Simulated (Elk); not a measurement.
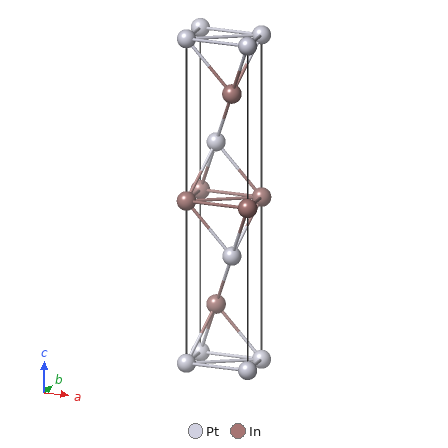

System: InPt, space group R-3m (No. 166). The picture shows the conventional cell.

Input file:
```
tasks
  0

xctype
  22

rgkmax
  10.0

gmaxvr
  20.0

lmaxapw
  10

lmaxo
  10

nrmtscf
  1.5

nxlo
  2

lorbcnd
  .true.

nempty
  8

epspot
  1e-06

epsengy
  1e-05

maxscl
  120

stype
  3

swidth
  0.001837466

tforce
  .true.

sppath
  './'

avec
  2.99038399405 1.72649900388 8.17993360695
  -2.99038399405 1.72649900388 8.17993360695
  0.00000000000 -3.45299800795 8.17993360695

atoms
  2
  'Pt.in'
  1
  0.0000000000 0.0000000000 0.0000000000   0.000 0.000 0.000
  'In.in'
  1
  0.5000000000 0.5000000000 0.5000000000   0.000 0.000 0.000

ngridk
  10 10 10
```

Launched with:
```bash
OMP_NUM_THREADS=2 elk
```

Method: all-electron LAPW DFT, no spin polarisation; energies at scaled volumes of the given cell, shape and fractions fixed, counted from the fit's minimum, third-order Birch-Murnaghan fit (Elk 11.2.3 (patched build)). Level: PBEsol.

k mesh 10×10×10; occupations Fermi–Dirac; smearing width 0.05 eV; potentials APW+lo converged; program settings rgkmax 10.

Predict the energy against volume. The volume takes the values 17.65, 18.02, 18.40, 18.77, 19.15, 19.53, 19.90 Å³/atom.

A third-order Birch–Murnaghan fit gives V0 = 17.85 Å³/atom, B0 = 155 GPa and B′ = 5.4. The energy is 1.14 meV/atom at volume 17.65 Å³/atom and 90.05 meV/atom at 19.90 Å³/atom; the lowest computed point is at volume 18.02 Å³/atom (0.79 meV/atom), and no other minimum shows.

```tsv
volume (Å³/atom)	energy (meV/atom)
17.65	1.14
18.02	0.79
18.40	7.62
18.77	20.72
19.15	39.25
19.53	62.60
19.90	90.05
```

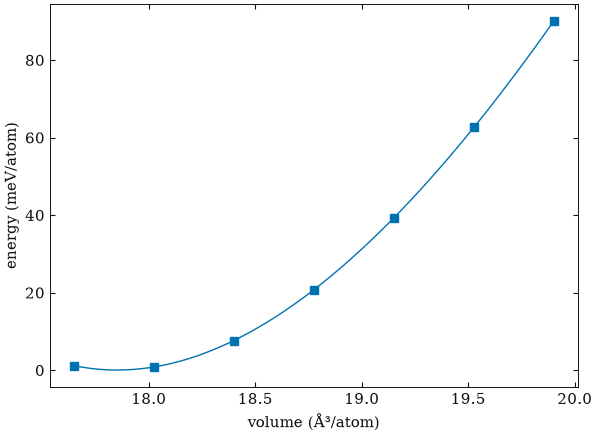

Limits of the calculation: spin-orbit coupling left out, heavy elements; shape and atomic fractions are frozen while scaling, which makes layered, chain and framework solids too stiff.

The PBEsol equation of state behind this (2 atoms in its input) took 24 min on 2 threads of Intel Xeon Platinum 8259CL (Skylake/Cascade Lake). The host was shared with other jobs.
